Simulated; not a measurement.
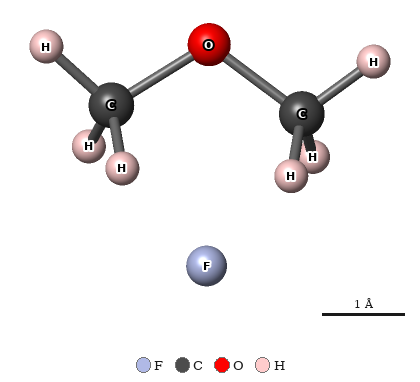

**Figure 1.** The structure as given in the input (ball-and-stick view, seen at a tilt). Bond lengths as drawn: C–H 1.11 to 1.13 Å and C–O 1.43 Å.

Geometry relaxation of C₂H₆FO (charge −1)

System: C₂H₆FO, charge −1.
Method: RKS PBE0-D4/def2-TZVPD.

**The input**
```yaml
crystal:
  periodic: [false, false, false]
  atoms:
    - {symbol: F, position_ang: [-0.531173, -0.157706, -2.362474]}
    - {symbol: C, position_ang: [1.187284, -0.248776, 0.058678]}
    - {symbol: O, position_ang: [0.330724, 0.576619, 0.847412]}
    - {symbol: C, position_ang: [-1.040011, 0.350410, 0.520804]}
    - {symbol: H, position_ang: [1.211858, -1.292920, 0.465745]}
    - {symbol: H, position_ang: [2.209613, 0.177076, 0.132610]}
    - {symbol: H, position_ang: [0.818271, -0.277568, -1.004640]}
    - {symbol: H, position_ang: [-1.410886, -0.588754, 1.007597]}
    - {symbol: H, position_ang: [-1.618376, 1.205164, 0.929281]}
    - {symbol: H, position_ang: [-1.157304, 0.256454, -0.594913]}
basis:
  gaussian: {orbitals: def2-TZVPD}
total_charge: -1
hamiltonian: {xc: pbe0, dispersion: d4}
relax: {f_tol: 0.005, max_steps: 200}
```

Hardware: 4 threads of Arm Neoverse V2, 23 GiB of memory available, shared host.

Launch command:
```bash
dft run in.yaml --threads 4 --pin off --events-out ev --progress --plain --max-ram 9574MiB
```

**Log**
```
Functional definition: PBE0
  name "PBE0"
  cite "Adamo & Barone, J. Chem. Phys. 110, 6158 (1999) doi:10.1063/1.478522"
  cite "Perdew, Burke & Ernzerhof, Phys. Rev. Lett. 77, 3865 (1996) doi:10.1103/PhysRevLett.77.3865"
  parent pbe
  parameter a = 0.25
  parameter kappa = 0.804
  parameter beta = 0.06672455060314922
  exchange = (1 - a)*pbe_x(kappa = kappa, mu = beta*pi^2/3) + a*exact_x
  correlation = pbe_c(beta = beta)
1035 factors; their error is unknown
mean field evaluation 1: about -6929.4134 eV, gradient 3.0e1 eV
mean field evaluation 2: about -6928.1695 eV, gradient 4.3e1 eV
mean field evaluation 4: about -6931.3115 eV, gradient 2.9e0 eV
mean field evaluation 8: about -6931.3330 eV, gradient 5.2e-1 eV
mean field evaluation 16: about -6931.3334 eV, gradient 6.7e-6 eV
mean field -6931.33341337 eV, -254.7218047149 hartree, gradient 8.5e-6 eV, S^2 0.000000; 0 other end points of the search recorded, 0 dependent functions left out
the calculation of the forces begins
reference -6931.33344901 eV, -254.7218060247 hartree; 18, 18 occupied and 190, 190 virtual orbitals, 1035 factors
relax step   1: F+E_penalty+E_count = -6931.45071555 eV  Δ(F+E_penalty+E_count) = +0.000e0 eV  max|allowed force component| = 5.246e-1 eV/Å  Δτ_max = 0.0000 Å  (29 SCF iters, accepted)
these checks for a lower state are left out or cut short: starts, cluster_reference, orbital_swaps, neighbouring_geometries, increment
1035 factors; their error is unknown
mean field -6931.36191275 eV, -254.7228520478 hartree, gradient 1.5e-5 eV, S^2 0.000000; 0 other end points of the search recorded, 0 dependent functions left out
the calculation of the forces begins
reference -6931.36194836 eV, -254.7228533565 hartree; 18, 18 occupied and 190, 190 virtual orbitals, 1035 factors
relax step   2: F+E_penalty+E_count = -6931.47964545 eV  Δ(F+E_penalty+E_count) = -2.893e-2 eV  max|allowed force component| = 1.833e-1 eV/Å  Δτ_max = 0.0208 Å  (34 SCF iters, accepted)
these checks for a lower state are left out or cut short: starts, cluster_reference, orbital_swaps, neighbouring_geometries, increment
1035 factors; their error is unknown
mean field -6931.36569426 eV, -254.7229910156 hartree, gradient 1.4e-5 eV, S^2 0.000000; 0 other end points of the search recorded, 0 dependent functions left out
the calculation of the forces begins
reference -6931.36572994 eV, -254.7229923267 hartree; 18, 18 occupied and 190, 190 virtual orbitals, 1035 factors
relax step   3: F+E_penalty+E_count = -6931.48341428 eV  Δ(F+E_penalty+E_count) = -3.769e-3 eV  max|allowed force component| = 5.333e-2 eV/Å  Δτ_max = 0.0102 Å  (35 SCF iters, accepted)
these checks for a lower state are left out or cut short: starts, cluster_reference, orbital_swaps, neighbouring_geometries, increment
1035 factors; their error is unknown
mean field evaluation 32: about -6931.3590 eV, gradient 7.0e-1 eV
mean field -6931.36613702 eV, -254.7230072869 hartree, gradient 1.4e-5 eV, S^2 0.000000; 0 other end points of the search recorded, 0 dependent functions left out
the calculation of the forces begins
reference -6931.36617274 eV, -254.7230085996 hartree; 18, 18 occupied and 190, 190 virtual orbitals, 1035 factors
relax step   4: F+E_penalty+E_count = -6931.48373551 eV  Δ(F+E_penalty+E_count) = -3.212e-4 eV  max|allowed force component| = 2.103e-2 eV/Å  Δτ_max = 0.0110 Å  (34 SCF iters, accepted)
these checks for a lower state are left out or cut short: starts, cluster_reference, orbital_swaps, neighbouring_geometries, increment
1035 factors; their error is unknown
mean field -6931.36619035 eV, -254.7230092464 hartree, gradient 1.4e-5 eV, S^2 0.000000; 0 other end points of the search recorded, 0 dependent functions left out
the calculation of the forces begins
reference -6931.36622609 eV, -254.7230105599 hartree; 18, 18 occupied and 190, 190 virtual orbitals, 1035 factors
relax step   5: F+E_penalty+E_count = -6931.48381042 eV  Δ(F+E_penalty+E_count) = -7.491e-5 eV  max|allowed force component| = 6.502e-3 eV/Å  Δτ_max = 0.0054 Å  (34 SCF iters, accepted)
these checks for a lower state are left out or cut short: starts, cluster_reference, orbital_swaps, neighbouring_geometries, increment
1035 factors; their error is unknown
mean field -6931.36618280 eV, -254.7230089691 hartree, gradient 1.3e-5 eV, S^2 0.000000; 0 other end points of the search recorded, 0 dependent functions left out
the calculation of the forces begins
reference -6931.36621855 eV, -254.7230102830 hartree; 18, 18 occupied and 190, 190 virtual orbitals, 1035 factors
relax step   6: F+E_penalty+E_count = -6931.48382853 eV  Δ(F+E_penalty+E_count) = -1.810e-5 eV  max|allowed force component| = 7.709e-3 eV/Å  Δτ_max = 0.0064 Å  (34 SCF iters, accepted)
these checks for a lower state are left out or cut short: starts, cluster_reference, orbital_swaps, neighbouring_geometries, increment
1035 factors; their error is unknown
mean field -6931.36618958 eV, -254.7230092182 hartree, gradient 1.3e-5 eV, S^2 0.000000; 0 other end points of the search recorded, 0 dependent functions left out
the calculation of the forces begins
reference -6931.36622533 eV, -254.7230105320 hartree; 18, 18 occupied and 190, 190 virtual orbitals, 1035 factors
relax step   7: F+E_penalty+E_count = -6931.48383625 eV  Δ(F+E_penalty+E_count) = -7.724e-6 eV  max|allowed force component| = 1.756e-3 eV/Å  Δτ_max = 0.0012 Å  (35 SCF iters, accepted)
1035 factors; their error is unknown
mean field evaluation 64: about -6931.3662 eV, gradient 5.5e-3 eV
```

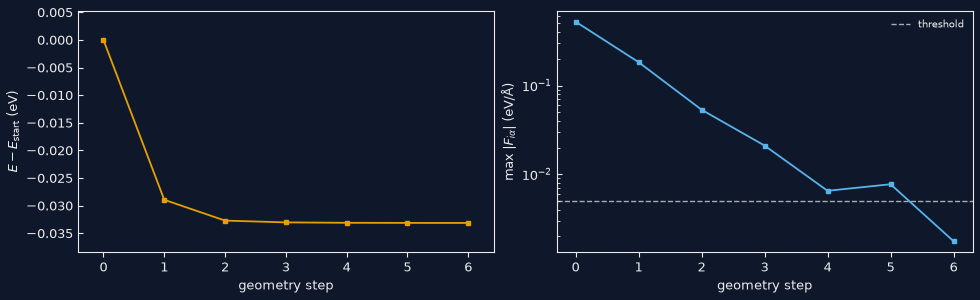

**Figure 2.** Progress of the relaxation, step by step (the first geometry is step 0 here and step 1 in the log).

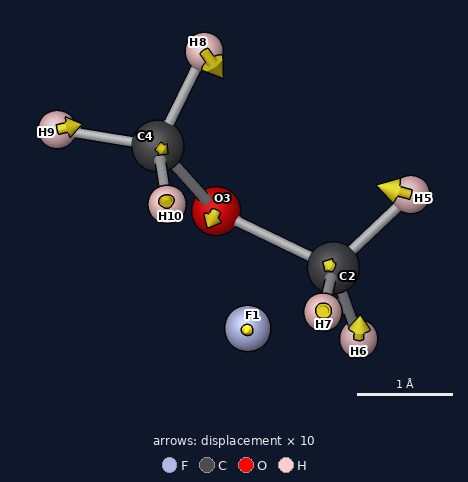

**Figure 3.** The starting structure with the displacements as yellow arrows, magnified 10 times (ball-and-stick view, seen at an oblique angle). The two geometries are laid on each other by the best rigid fit. The energy falls by 0.033 eV in 6 geometry steps. The largest force component goes from 0.52 to 0.0018 eV/Å. H5 moves most after the best rigid fit: 0.040 Å. Largest moves by element: H 0.040 Å, O 0.023 Å, C 0.015 Å, F 0.010 Å. Among the contacts that change: C2–H7 1.126 → 1.107 Å, C2–H5 1.121 → 1.105 Å, C2–H6 1.110 → 1.095 Å, C2–O3 1.427 → 1.414 Å. (Atoms are counted from 1 in the order of the input.)

```
mean field -6931.36618958 eV, -254.7230092182 hartree, gradient 1.3e-5 eV, S^2 0.000000; 1 other end points of the search recorded, 0 dependent functions left out
the calculation of the forces begins
reference -6931.36622533 eV, -254.7230105320 hartree; 18, 18 occupied and 190, 190 virtual orbitals, 1035 factors
Total energy: -6931.48387200 eV, -254.7273339675 hartree
Atom 0 at    -0.534098    -0.156330    -2.372141 Å, force    -0.000092    -0.000079    -0.000233 eV/Å
Atom 1 at     1.173312    -0.244278     0.060337 Å, force     0.000237     0.000404     0.000038 eV/Å
Atom 2 at     0.330791     0.590875     0.829032 Å, force     0.000604     0.001233     0.001756 eV/Å
Atom 3 at    -1.026066     0.346818     0.516644 Å, force     0.000101     0.000409     0.000139 eV/Å
Atom 4 at     1.178031    -1.271097     0.468886 Å, force     0.000379    -0.000384    -0.000063 eV/Å
Atom 5 at     2.188653     0.158237     0.140171 Å, force    -0.000733    -0.000768    -0.000659 eV/Å
Atom 6 at     0.826264    -0.275018    -0.990041 Å, force     0.000661    -0.000068    -0.000260 eV/Å
Atom 7 at    -1.372671    -0.585624     0.998005 Å, force    -0.000477    -0.000124     0.000171 eV/Å
Atom 8 at    -1.607829     1.178516     0.927904 Å, force    -0.000064    -0.000903    -0.000790 eV/Å
Atom 9 at    -1.156388     0.257900    -0.578698 Å, force    -0.000615     0.000279    -0.000098 eV/Å
Dipole moment:     0.287730     0.045457     1.328215 e Å
```

**Trajectory as extended XYZ (Å, eV, eV/Å), 7 frames, from step=1 to step=7**
```
10
Properties=species:S:1:pos:R:3:forces:R:3 step=1 energy=-6931.45072
F    -0.5312   -0.1577   -2.3625    0.0033   0.0022   0.0150
C     1.1873   -0.2488    0.0587   -0.1135  -0.0471  -0.1065
O     0.3307    0.5766    0.8474   -0.1276  -0.2772  -0.2570
C    -1.0400    0.3504    0.5208    0.0266  -0.0856  -0.1362
H     1.2119   -1.2929    0.4657   -0.0083   0.4672  -0.1556
H     2.2096    0.1771    0.1326   -0.4504  -0.1801  -0.0197
H     0.8183   -0.2776   -1.0046    0.1823   0.0199   0.4965
H    -1.4109   -0.5888    1.0076    0.1731   0.4191  -0.1925
H    -1.6184    1.2052    0.9293    0.2638  -0.3708  -0.1686
H    -1.1573    0.2565   -0.5949    0.0507   0.0524   0.5246
10
Properties=species:S:1:pos:R:3:forces:R:3 step=2 energy=-6931.47965
F    -0.5286   -0.1554   -2.3523   -0.0068  -0.0008  -0.0299
C     1.1761   -0.2472    0.0576   -0.0280   0.0228   0.0234
O     0.3304    0.5769    0.8454   -0.0683  -0.1347  -0.1574
C    -1.0308    0.3463    0.5156    0.0411   0.0028   0.0093
H     1.1993   -1.2795    0.4637   -0.0060   0.1328  -0.0551
H     2.1899    0.1713    0.1308   -0.1140  -0.0614  -0.0214
H     0.8122   -0.2746   -0.9941    0.0752   0.0037   0.1700
H    -1.3954   -0.5826    1.0007    0.0482   0.1184  -0.0653
H    -1.6061    1.1911    0.9201    0.0529  -0.1061  -0.0568
H    -1.1470    0.2536   -0.5875    0.0057   0.0225   0.1833
10
Properties=species:S:1:pos:R:3:forces:R:3 step=3 energy=-6931.48341
F    -0.5299   -0.1518   -2.3618   -0.0049  -0.0025  -0.0187
C     1.1740   -0.2464    0.0590   -0.0352   0.0301   0.0308
O     0.3298    0.5803    0.8380   -0.0116  -0.0170  -0.0364
C    -1.0282    0.3457    0.5161    0.0533   0.0054   0.0126
H     1.1918   -1.2730    0.4662   -0.0015  -0.0174   0.0007
H     2.1859    0.1652    0.1319    0.0100   0.0025  -0.0044
H     0.8170   -0.2765   -0.9886    0.0183  -0.0008   0.0042
H    -1.3855   -0.5806    1.0001   -0.0067  -0.0156   0.0022
H    -1.6054    1.1839    0.9196   -0.0086   0.0076  -0.0008
H    -1.1495    0.2531   -0.5804   -0.0131   0.0077   0.0098
10
Properties=species:S:1:pos:R:3:forces:R:3 step=4 energy=-6931.48374
F    -0.5330   -0.1545   -2.3720   -0.0001   0.0000   0.0005
C     1.1738   -0.2457    0.0603   -0.0146   0.0132   0.0098
O     0.3300    0.5830    0.8355   -0.0010   0.0023  -0.0101
C    -1.0272    0.3460    0.5171    0.0210   0.0029   0.0027
H     1.1879   -1.2726    0.4675   -0.0022  -0.0109  -0.0018
H     2.1866    0.1634    0.1355    0.0092   0.0014  -0.0006
H     0.8216   -0.2755   -0.9884    0.0055  -0.0040  -0.0019
H    -1.3817   -0.5822    1.0002   -0.0041  -0.0103  -0.0010
H    -1.6055    1.1824    0.9230   -0.0069   0.0059   0.0025
H    -1.1526    0.2557   -0.5787   -0.0068  -0.0005  -0.0002
10
Properties=species:S:1:pos:R:3:forces:R:3 step=5 energy=-6931.48381
F    -0.5335   -0.1553   -2.3722   -0.0002  -0.0001   0.0000
C     1.1738   -0.2450    0.0605    0.0037   0.0000  -0.0002
O     0.3302    0.5867    0.8316    0.0023   0.0065   0.0013
C    -1.0268    0.3464    0.5171   -0.0034   0.0016   0.0014
H     1.1834   -1.2721    0.4681   -0.0018  -0.0014   0.0001
H     2.1879    0.1610    0.1379    0.0003  -0.0006   0.0033
H     0.8256   -0.2757   -0.9894   -0.0054  -0.0005  -0.0033
H    -1.3777   -0.5839    0.9993    0.0008  -0.0020  -0.0003
H    -1.6068    1.1807    0.9255    0.0007  -0.0007   0.0032
H    -1.1561    0.2572   -0.5782    0.0030  -0.0027  -0.0055
10
Properties=species:S:1:pos:R:3:forces:R:3 step=6 energy=-6931.48383
F    -0.5341   -0.1561   -2.3724    0.0001   0.0002   0.0002
C     1.1731   -0.2442    0.0606   -0.0045   0.0041  -0.0057
O     0.3311    0.5916    0.8295   -0.0008  -0.0026  -0.0015
C    -1.0257    0.3468    0.5168    0.0033   0.0016  -0.0077
H     1.1773   -1.2709    0.4694    0.0003  -0.0024  -0.0001
H     2.1887    0.1574    0.1394    0.0017   0.0026   0.0031
H     0.8255   -0.2746   -0.9897    0.0019  -0.0027   0.0037
H    -1.3717   -0.5859    0.9981   -0.0014  -0.0018   0.0003
H    -1.6086    1.1779    0.9273    0.0011   0.0028   0.0032
H    -1.1554    0.2579   -0.5788   -0.0017  -0.0018   0.0045
10
Properties=species:S:1:pos:R:3:forces:R:3 step=7 energy=-6931.48384
F    -0.5341   -0.1563   -2.3721   -0.0001  -0.0001  -0.0002
C     1.1733   -0.2443    0.0603    0.0002   0.0004   0.0000
O     0.3308    0.5909    0.8290    0.0006   0.0012   0.0018
C    -1.0261    0.3468    0.5166    0.0001   0.0004   0.0001
H     1.1780   -1.2711    0.4689    0.0004  -0.0004  -0.0001
H     2.1887    0.1582    0.1402   -0.0007  -0.0008  -0.0007
H     0.8263   -0.2750   -0.9900    0.0007  -0.0001  -0.0003
H    -1.3727   -0.5856    0.9980   -0.0005  -0.0001   0.0002
H    -1.6078    1.1785    0.9279   -0.0001  -0.0009  -0.0008
H    -1.1564    0.2579   -0.5787   -0.0006   0.0003  -0.0001
```

**Results in brief**

- outcome: converged
- total energy: −6931.4839 eV
- mean-field energy: −6931.3662 eV
- dispersion energy: −0.1176 eV
- SCF solution under orbital rotations: stable
- largest force (length of the vector) at the end: 0.002 eV/Å
- wall time: 18 s (CPU time 65 s)
- peak memory: 0.44 GiB
